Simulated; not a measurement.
# Where V_P puts its levels in the gap of BP (F-43m)

Aim: at which Fermi levels does V_P in BP (F-43m) change its charge? The model is a cell of 54 host atoms with 1 P taken out.

Method: place-levels on r2SCAN runs: charge-transition levels and formation energies with image-charge correction and potential alignment at the atomic sites; PAW set soft_1.

## Step 1: The structure

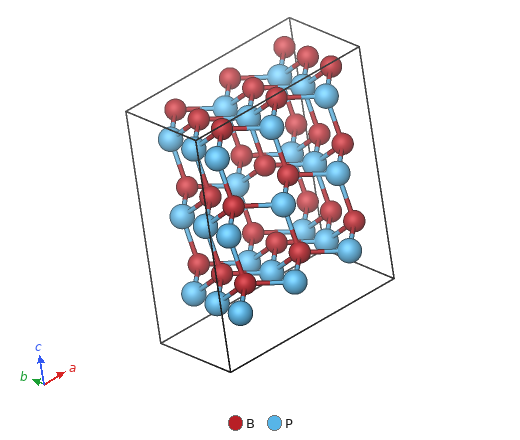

The cell as given, slightly off an axis (boron red, phosphorus blue).

The cell holds 53 atoms: 27 B and 26 P. Cell: a = 9.912 Å, b = 9.912 Å, c = 9.912 Å, α = 60.0°, β = 60.0°, γ = 60.0°. It derives from BP (space group F-43m). Nearest the centre at fractional (0.250, 0.583, 0.583): B34 at 2.02 Å, B16 at 2.02 Å, B28 at 2.02 Å, B32 at 2.02 Å, P15 at 3.30 Å, P11 at 3.30 Å, P27 at 3.30 Å, P21 at 3.30 Å.

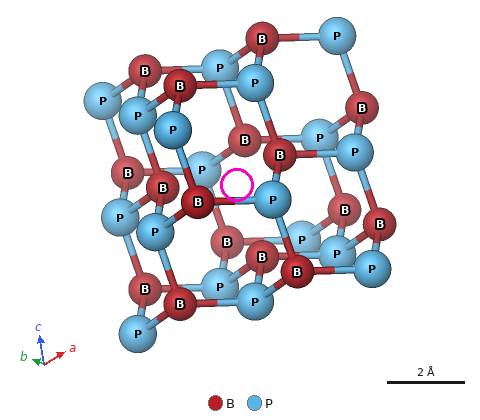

The atoms within 5 Å of the centre. A ring marks the centre wherever it is empty.

Screening for the image-charge correction: ε∞ = 9.31, ε0 = 9.42, computed on the host (DFPT, PBEsol, on the r2SCAN cell), and a cell off the functional's own equilibrium shifts the ionic part.

The relaxed host is scaled by +3.0 % along all axes; the dielectric constants are those of the unstrained host.

The cell's shortest repeat is 9.9 Å.

## Step 2: What was run first

A transition level is the Fermi level at which two charge states cost the same, so each charge needs its own total energy, at its own relaxed structure.

Random displacements of about 0.05 Å break the site symmetry at the start, so that the relaxation can reach a distorted minimum if there is one. Forces are taken on a 2×2×2 shifted mesh. The cell holds 1 electron more than the neutral one, with a uniform background that keeps it neutral on the whole.

The sampling was tested on the host first: at the k-points planned (1x1x1 shifted 0.25 0.25 0.25) its energy lies 0.141 eV an atom from the dense-mesh value, so the final energies take a denser sampling.

One state's input; the others differ in charge, spin, start and seed, and in occupations where the table says so.

The input, qm1.relax/input.yaml:

```yaml
crystal:
  lattice:
    - [0.0, 7.00869291, 7.00869291]
    - [7.00869291, 0.0, 7.00869291]
    - [7.00869291, 7.00869291, 0.0]
  atoms:
    - { symbol: B, position: [0.0, 0.0, 0.0] }
    - { symbol: P, position: [0.25, 0.25, 0.25] }
[... 1 atom line left out ...]
    - { symbol: P, position: [0.25, 0.25, 0.58333333] }
[... 1 atom line left out ...]
    - { symbol: P, position: [0.25, 0.25, 0.91666667] }
[... 1 atom line left out ...]
    - { symbol: P, position: [0.25, 0.58333333, 0.25] }
[... 2 atom lines left out ...]
    - { symbol: P, position: [0.25, 0.58333333, 0.91666667] }
    - { symbol: B, position: [0.0, 0.66666667, 0.0] }
    - { symbol: P, position: [0.25, 0.91666667, 0.25] }
[... 1 atom line left out ...]
    - { symbol: P, position: [0.25, 0.91666667, 0.58333333] }
    - { symbol: B, position: [0.0, 0.66666667, 0.66666667] }
[... 4 atom lines left out ...]
    - { symbol: P, position: [0.58333333, 0.25, 0.58333333] }
[... 2 atom lines left out ...]
    - { symbol: B, position: [0.33333333, 0.33333333, 0.0] }
    - { symbol: P, position: [0.58333333, 0.58333333, 0.25] }
[... 1 atom line left out ...]
    - { symbol: P, position: [0.58333333, 0.58333333, 0.58333333] }
    - { symbol: B, position: [0.33333333, 0.33333333, 0.66666667] }
[... 3 atom lines left out ...]
    - { symbol: B, position: [0.33333333, 0.66666667, 0.33333333] }
[... 1 atom line left out ...]
    - { symbol: B, position: [0.33333333, 0.66666667, 0.66666667] }
[... 10 atom lines left out ...]
    - { symbol: P, position: [0.91666667, 0.58333333, 0.58333333] }
    - { symbol: B, position: [0.66666667, 0.33333333, 0.66666667] }
    - { symbol: P, position: [0.91666667, 0.58333333, 0.91666667] }
[... 2 atom lines left out ...]
    - { symbol: B, position: [0.66666667, 0.66666667, 0.33333333] }
    - { symbol: P, position: [0.91666667, 0.91666667, 0.58333333] }
[... 1 atom line left out ...]
    - { symbol: P, position: [0.91666667, 0.91666667, 0.91666667] }
  host:
    repeats: [3, 3, 3]
    atoms:
      - { symbol: B, position: [0.0, 0.0, 0.0] }
      - { symbol: P, position: [0.75, 0.75, 0.75] }
total_charge: -1
basis:
  ecutwfc: 500
  xc_grid: 2
hamiltonian:
  xc: r2scan
  pseudopotentials: { kind: paw, paw: { folder: soft_1 } }
kpoints:
  mp_grid: { grid: [2, 2, 2], shift: [0.5, 0.5, 0.5] }
scf:
  occupations: { method: fixed }
  max_iter: 80
output:
  forces: true
  charged_corrections:
    epsilon: 9.31
    static_epsilon: 9.42
    defect_position: [0.25, 0.583333, 0.583333]
relax:
  f_tol: 0.02
  max_steps: 80
  random_displacement: { amplitude: 0.05, seed: 9826 }
checkpoint:
  write: "../qm1.relax.run"
  compress: false
  write_wavefunctions: true
  write_every: 100000
```

Command:

```bash
$ dft run input.yaml --threads 4 --pin off --max-ram 7536MiB --backend cpu --events-out ev --progress --plain --runs-dir out
```

The run of this state that the levels use, under r2SCAN:

The input, qm1.point/input.yaml:

```yaml
crystal:
  checkpoint: "../qm1.relax.run"
  host: checkpoint
total_charge: -1
basis:
  ecutwfc: 500
  xc_grid: 2
hamiltonian:
  xc: r2scan
  pseudopotentials: { kind: paw, paw: { folder: soft_1 } }
kpoints:
  mp_grid: { grid: [2, 2, 2], shift: [0.5, 0.5, 0.5] }
scf:
  occupations: { method: fixed }
  max_iter: 80
output:
  forces: true
  eigenvalues: true
  charged_corrections:
    epsilon: 9.31
    static_epsilon: 9.42
    defect_position: [0.25, 0.583333, 0.583333]
  eigenstates: { localisation: true }
  populations: true
  band_densities: [{ bands: [v1, v1] }, { bands: [c1, c1] }]
  write_density: true
  write_potential: true
  volumetric_format: npy
checkpoint:
  read: "../qm1.relax.run"
  write: "../qm1.point.run"
  compress: false
  write_wavefunctions: false
  write_every: 100000
```

Relaxations under r2SCAN at a 2×2×2 shifted mesh; times on 4 threads of Arm Neoverse V1, shared host:

| charge | moment (μB) | occupations | outcome | steps | largest displacement against the far atoms (Å) | time |
| --- | --- | --- | --- | --- | --- | --- |
| −1 | 0 | fixed | converged | 6 | 0.27 | 3 min |
| 0 | 1 | fixed | converged | 5 | 0.26 | 6.7 min |
| +1 | 0 | fixed | converged | 5 | 0.30 | 2.5 min |
| +2 | 1 | fixed | converged | 6 | 0.39 | 7.8 min |
| +3 | 0 | fixed | converged | 10 | 0.42 | 4 min |
| −1 | 2 | fixed | converged | 6 | 0.23 | 7.3 min |
| +1 | 2 | fixed | converged | 6 | 0.35 | 6.2 min |
| +3 | 2 | fixed | converged | 6 | 0.38 | 6.9 min |

Single points under r2SCAN at a 2×2×2 shifted mesh; times on 4 threads of Arm Neoverse V1, shared host:

| charge | moment (μB) | occupations | outcome | time |
| --- | --- | --- | --- | --- |
| −1 | 0 | fixed | converged | 28 s |
| 0 | 1 | fixed | converged | 56 s |
| +1 | 0 | fixed | converged | 28 s |
| +2 | 1 | fixed | converged | 70 s |
| +3 | 0 | fixed | converged | 25 s |
| −1 | 2 | fixed | converged | 83 s |
| +1 | 2 | fixed | converged | 63 s |
| +3 | 2 | fixed | converged | 57 s |

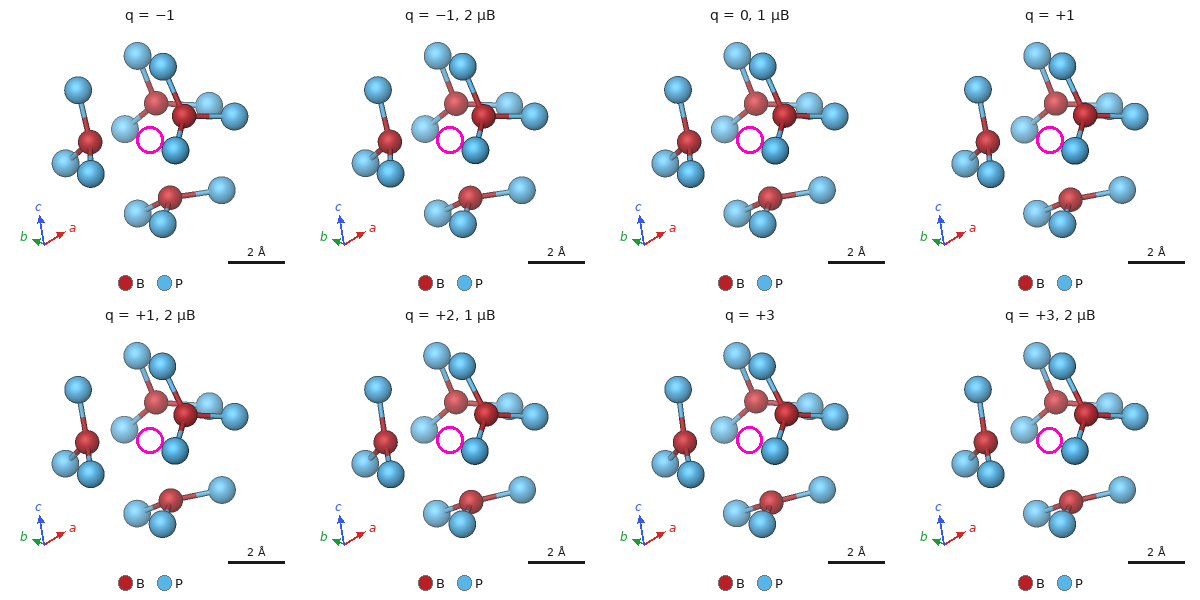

The structures near the centre after relaxation with r2SCAN, by charge. A ring marks the centre wherever it is empty.

Distances (Å) from the ideal centre to the nearest atoms after relaxation with r2SCAN:

| charge | moment (μB) | 1. | 2. | 3. | 4. | 5. | 6. |
| --- | --- | --- | --- | --- | --- | --- | --- |
| −1 | 0 | B 2.23 | B 2.23 | B 2.24 | B 2.30 | P 3.27 | P 3.27 |
| −1 | 2 | B 2.20 | B 2.25 | B 2.25 | B 2.26 | P 3.28 | P 3.28 |
| 0 | 1 | B 2.26 | B 2.27 | B 2.27 | B 2.28 | P 3.28 | P 3.29 |
| +1 | 0 | B 2.29 | B 2.32 | B 2.32 | B 2.33 | P 3.29 | P 3.29 |
| +1 | 2 | B 2.34 | B 2.35 | B 2.36 | B 2.37 | P 3.29 | P 3.30 |
| +2 | 1 | B 2.39 | B 2.40 | B 2.41 | B 2.41 | P 3.31 | P 3.31 |
| +3 | 0 | B 2.43 | B 2.44 | B 2.44 | B 2.45 | P 3.31 | P 3.31 |
| +3 | 2 | B 2.39 | B 2.40 | B 2.40 | B 2.41 | P 3.30 | P 3.30 |

(Continued in part 2 of 2.)

[Logs are printed without paths, hosts, clocks, repeated set-up lines and the standing remarks that a program may print on its own settings, such as how far it seeks lower states.]

[Hosts, paths, dates, database ids (printed as entryN), source tags and the programs' standing remarks are cut or masked in the printed files.]

[Where a table of states has a column of steps, it counts the stored structures, which are thinned; the runs took as many ionic steps or more.]

[A defect's name tells the site on which it was built; relaxed atoms can leave that site.]

[For some hosts the program warned that the k-mesh of the response run may be too coarse for force constants and the static dielectric constant; such warnings are not shown here.]
